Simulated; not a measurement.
# C_Sr in SrO (Fm-3m), charge +2, part 3 of 3

One charge state (+2) of a substitutional impurity in SrO (Fm-3m), run in a cell of 54 host atoms with 1 Sr taken out and 1 C put in.

Plane-wave PAW DFT, r2SCAN; relaxation and single points of a defect supercell at fixed charge in a uniform background.

So far. Step 2 (Relaxing the atoms, r2SCAN): After 80 cycles the residual stands at 0.064, against 0.072 at cycle 41 and a least value of 0.055. The cap of 80 cycles in the input ended the loop. Step 3 (Relaxing the atoms): Among the atoms that came to bonding distance: O30–C27 1.30 Å (from 2.58); O36–C27 1.30 Å (from 2.58); O48–C27 1.30 Å (from 2.58).

## (4) Single point on the relaxed structure

Level of this step: plane-wave PAW DFT, r2SCAN; single point of a charged defect supercell on the structure relaxed with r2SCAN; PAW set soft_1.

Defect states can disperse in a cell of this size, so the energy is taken again at a 2×2×2 shifted mesh, on the relaxed structure. This run also reports how far each state near the gap is spread.

The sampling is now a 2×2×2 shifted mesh.

qp2.point/input.yaml

```yaml
crystal:
  checkpoint: "../qp2.relax_smeared.run"
  host: checkpoint
total_charge: 2
basis:
  ecutwfc: 500
  xc_grid: 2
hamiltonian:
  xc: r2scan
  pseudopotentials: { kind: paw, paw: { folder: soft_1 } }
kpoints:
  mp_grid: { grid: [2, 2, 2], shift: [0.5, 0.5, 0.5] }
scf:
  occupations: { method: fermi_dirac, width: 0.01 }
  max_iter: 80
output:
  forces: true
  eigenvalues: true
  charged_corrections:
    epsilon: 3.86
    static_epsilon: 21.43
    defect_position: [0.5, 0.5, 0.5]
  eigenstates: { localisation: true }
  populations: true
  band_densities: [{ bands: [v1, v1] }, { bands: [c1, c1] }]
  write_density: true
  write_potential: true
  volumetric_format: npy
checkpoint:
  read: "../qp2.relax_smeared.run"
  write: "../qp2.point.run"
  compress: false
  write_wavefunctions: false
  write_every: 100000
```

On the command line:

```bash
> dft run input.yaml --threads 8 --pin off --max-ram 15073MiB --backend cpu --events-out ev --progress --plain --runs-dir out
```

Numbers of over 12 decimals in the logs are rounded to 6 here.

The log of the run:

```text
[...]
crystal.checkpoint: the structure is that of <dir>, a `relax` run, at its step 23: its result, under r2scan at a charge of 2 e; 54 atoms read, 0 with a starting moment; crystal.structure_sha256 for this input is
[...]
Crystal: 54 atoms, lattice volume = 927.516 Å³
Basis set: ecut = 500 eV, 23505 PW (Γ), exchange–correlation on 160×160×160 points (8 copies of the dense FFT grid, shifted against one another)
Bands: 266, of which v1, the nominal top of the filled ones, is band 212 counted from 1 (211 counted from 0)
Symmetry: 1 space group operations
[...]
k-points: 4 of 8 (time reversal used)
[...]
Stability of the state it starts from, as read at its close in the unpolarized treatment: not read negative (Ritz values of 1 − χ₀K, real part plus size of imaginary part, from 1.0 to 1.9, by its mixing steps under no symmetry)
[...]
SCF iter   6: F=-108139.841144 eV  HF=-108139.841144 eV  |F-HF|=4.37e-10  |Δ(HF+E_count)|=   1.23e-7  Δρ=1.60e-6  dr2=1.69e-8  dr2_τ=3.08e-9  ethr=2.36e-11  ⟨swp⟩=17.0  Hψ=10391  notcnv=0
SCF 1 converged in 6 iterations: F = -108139.841144 eV  dr2 = 1.69e-8
[...]
SCF converged after 6 iterations
Free energy (F): -108139.841144 eV
[...]
Internal energy: -108139.841144 eV  (E = F + TS)
E sigma→0 (E₀):  -108139.841144 eV
Fermi energy:    9.313820 eV
[...]
--- Forces (eV/Å), atoms counted from 1 ---
  atom   1  Sr    -0.00169820    -0.00177639    -0.00091773
  atom   2  O     -0.00402867    -0.00467157     0.00054265
  [... 22 atoms left out ...]
  atom  25  Sr    -0.00405744    -0.00380883     0.00234723
  [... 1 atom left out ...]
  atom  27  C     -0.00097505    -0.00157468    -0.00073295
  [... 2 atoms left out ...]
  atom  30  O     -0.00468890    -0.00591771    -0.01205293
  atom  31  Sr    -0.00028449    -0.00037967     0.00170207
  [... 2 atoms left out ...]
  atom  34  O      0.00202055     0.00049825    -0.00266492
  [... 1 atom left out ...]
  atom  36  O      0.01181261    -0.00338093     0.00511327
  [... 6 atoms left out ...]
  atom  43  Sr    -0.00074731    -0.00046405     0.00183038
  [... 2 atoms left out ...]
  atom  46  O      0.00100767     0.00250639    -0.00299886
  [... 1 atom left out ...]
  atom  48  O     -0.00371612     0.01159962     0.00634490
  [... 3 atoms left out ...]
  atom  52  O      0.00367745     0.00377239     0.00141357
  [... 2 atoms left out ...]
  max |Σ_I F_I| component: 4.61e-3 eV/Å
--- Charged-cell corrections in eV (Makov–Payne, q = +2.000 e, ε = 3.860 of the electrons, 21.430 with the ions) ---
[...]
E_corr1          = +2.209667  (monopole, q²α_M/2εL)
  F Makov-Payne    = n/a  (the rows are of the electrons' constant alone; dft place-levels tells what screens the charge)
[...]
--- Band table (eV) ---
[...]
[... further k-points left out ...]
--- Löwdin populations: 54 sites ---
  site symbol       q [e]
     0     Sr      8.3288
     1      O      7.3627
  [... 22 atoms left out ...]
    24     Sr      8.3207
  [... 1 atom left out ...]
    26      C      3.2762
  [... 2 atoms left out ...]
    29      O      6.6921
    30     Sr      8.3208
  [... 2 atoms left out ...]
    33      O      7.3806
  [... 1 atom left out ...]
    35      O      6.6921
  [... 6 atoms left out ...]
    42     Sr      8.3208
  [... 2 atoms left out ...]
    45      O      7.3806
  [... 1 atom left out ...]
    47      O      6.6922
  [... 3 atoms left out ...]
    51      O      7.3805
  [... 2 atoms left out ...]
  spilling = 0.017701 (of n_electrons = 424.000000)
--- Band densities, each state counted as filled ---
  window                                       electrons  max residual (eV)  cut levels
  bands: [v1, v1]                               2.000000             2.9e-9           0
  bands: [c1, c1]                               2.000000             1.5e-4           0
```

Wall time 75 s (8 threads of Arm Neoverse V1, shared host); peak memory 5.6 GiB; 9.4 min of CPU time.

Under r2SCAN at a 2×2×2 shifted mesh the largest force component on this structure is 0.01 eV/Å.

From eigenstates.tsv, first k-point; energies on the run's zero. The participation number counts the atoms that a state is spread over, of 54; bands count from 0.

| spin | band | energy (eV) | occupation | participation | largest share on | share |
| --- | --- | --- | --- | --- | --- | --- |
| both | 206 | 7.211 | 2.00 | 13.0 | O50 | 0.18 |
| both | 207 | 7.221 | 2.00 | 15.5 | O34 | 0.12 |
| both | 208 | 7.284 | 2.00 | 13.2 | O50 | 0.15 |
| both | 209 | 7.286 | 2.00 | 13.0 | O50 | 0.17 |
| both | 210 | 7.344 | 2.00 | 4.4 | O46 | 0.33 |
| both | 211 | 7.357 | 2.00 | 5.0 | O52 | 0.41 |
| both | 212 | 11.261 | 0.00 | 27.5 | C27 | 0.07 |
| both | 213 | 11.644 | 0.00 | 39.4 | C27 | 0.08 |
| both | 214 | 11.674 | 0.00 | 44.2 | Sr17 | 0.04 |
| both | 215 | 11.699 | 0.00 | 45.9 | Sr17 | 0.04 |
| both | 216 | 11.945 | 0.00 | 36.9 | C27 | 0.06 |

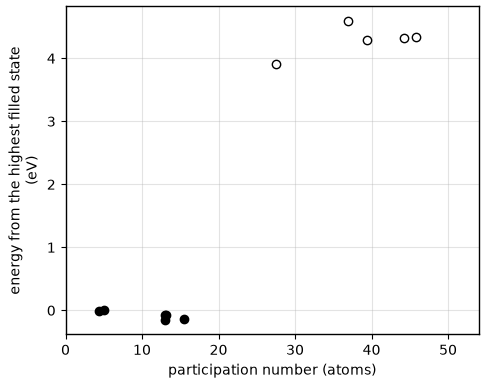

States next to the filling edge at the first k-point: energy against spread. Filled marks are occupied, open marks empty.

Under r2SCAN at the first k-point of a 2×2×2 shifted mesh, the highest filled state is spread over 5 of 54 atoms, and the lowest empty one, 3.90 eV above it, is spread over 28 of 54 atoms.

Valence electrons by atom (Löwdin), nearest atoms first, with the excess over far atoms of the same element, which can also hold differences between inequivalent host sites (the log counts sites from 0):

| atom | distance from the centre (Å) | electrons | excess |
| --- | --- | --- | --- |
| C27 | 1.20 | 3.276 | - |
| O30 | 1.80 | 6.692 | -0.672 |
| O48 | 1.81 | 6.692 | -0.672 |
| O36 | 1.81 | 6.692 | -0.672 |
| O46 | 2.83 | 7.381 | 0.017 |
| O34 | 2.83 | 7.381 | 0.017 |
| O52 | 2.84 | 7.381 | 0.017 |
| Sr25 | 3.50 | 8.321 | -0.004 |

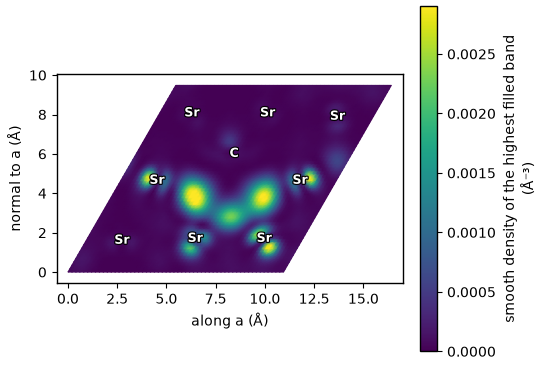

Smooth density of the highest filled band in the ac plane at fractional y = 0.500, through the centre, with atoms of Sr and C within 0.45 Å of it.

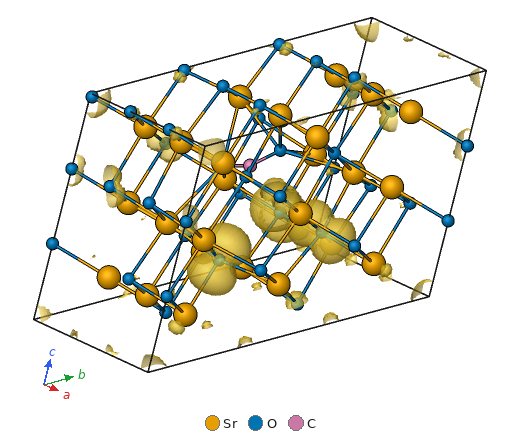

Surface of smooth density of the highest filled band = 0.014 Å⁻³, which holds about 70 % of the integral of its size.

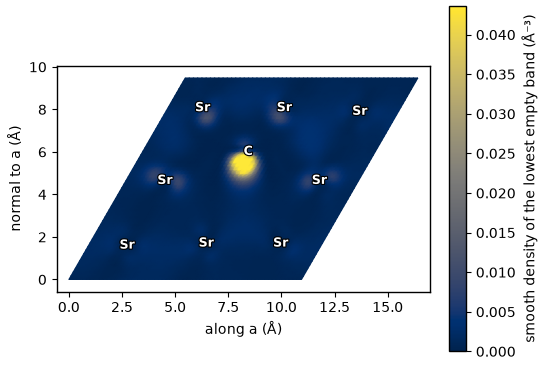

Smooth density of the lowest empty band in the ac plane at fractional y = 0.500, through the centre, with atoms of Sr and C within 0.45 Å of it.

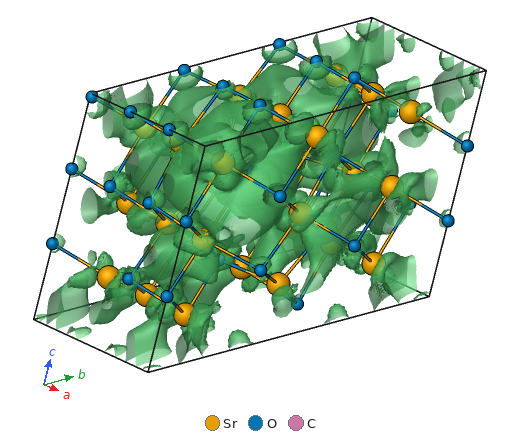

Surface of smooth density of the lowest empty band = 0.002 Å⁻³, which holds about 70 % of the integral of its size.

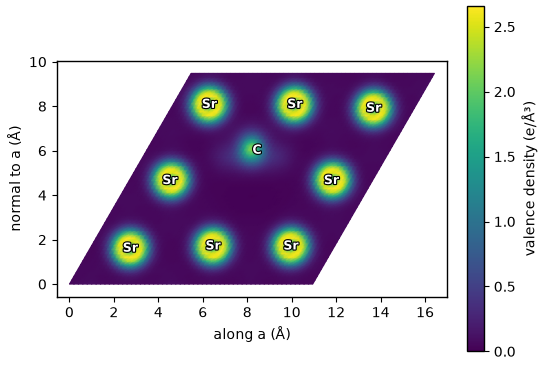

Valence density in the ac plane at fractional y = 0.500, through the centre, with atoms of Sr and C within 0.45 Å of it. It is the smooth field of the valence electrons, not physical close to the nuclei.

From the caveats of place-levels on the r2SCAN run of this state at a 2×2×2 shifted mesh, each cut to its opening words:

- charge +2: it parts from the run at its places by a charge that spreads by about 3.2 Å along one vector (1.5 Å or more is wide), by its potential at epsilon 3.86, taken [...]
- charge +2: its alignment with the host at atomic sites is doubtful: the cell is too small to show whether the defect's potential has decayed: take a larger one

## (5) Outcome

```json
{"charge": "+2", "total moment": "none, the run has no spin polarisation", "energy gained in the first finished relaxation of this state as set up": "11.64 eV, from the randomly displaced start", "largest displacement from the ideal sites": "1.20 Å", "neighbours of C27": "O 1.30, O 1.30, O 1.30, Sr 2.95, Sr 2.95, Sr 2.95 Å", "move of C27 off its site": "1.20 Å", "highest filled state at the first k-point": "spread over 5 of 54 atoms", "lowest empty state at the first k-point": "3.90 eV above it, spread over 28 of 54 atoms"}
```

What this shows: At charge +2 the cell relaxes by 11.64 eV from its start (a figure that depends in part on that start) in its first finished relaxation; after the last one (r2SCAN) atoms stand up to 1.20 Å from the ideal sites; at the first k-point the highest filled state is spread over 5 of 54 atoms and the lowest empty one lies 3.90 eV above it. place-levels (r2SCAN) holds charge +2 at 0 μB (lowest) and 2 μB (3.67 eV over the lowest), and puts (+2/+1) at 3.50 eV (no change of the lowest state) above the valence top, with a gap of 3.80 eV. The energy fell by 11.639 eV from the randomly displaced start; against the sites as typed, C27 ends farthest off, by 1.20 Å, once the mean shift is taken out. C27 ends 1.20 Å from where it was put, so the defect's name tells the start alone. Against a neutral run at the same places, place-levels reads the difference in charge as wide (3.15 Å where it is widest against the cell, wide from 1.55 Å); the carrier so read can be that of either run. Fixed occupations did not converge here, and a width of 0.01 eV did. Limits: r2SCAN makes the gap too small and tends to spread out bound carriers.

[Logs are printed without paths, hosts, clocks, repeated set-up lines and the standing remarks that a program may print on its own settings, such as how far it seeks lower states.]

[Hosts, paths, dates, database ids (printed as entryN), source tags and the programs' standing remarks are cut or masked in the printed files.]

[A defect's name tells the site on which it was built; relaxed atoms can leave that site.]

[For some hosts the program warned that the k-mesh of the response run may be too coarse for force constants and the static dielectric constant; such warnings are not shown here.]
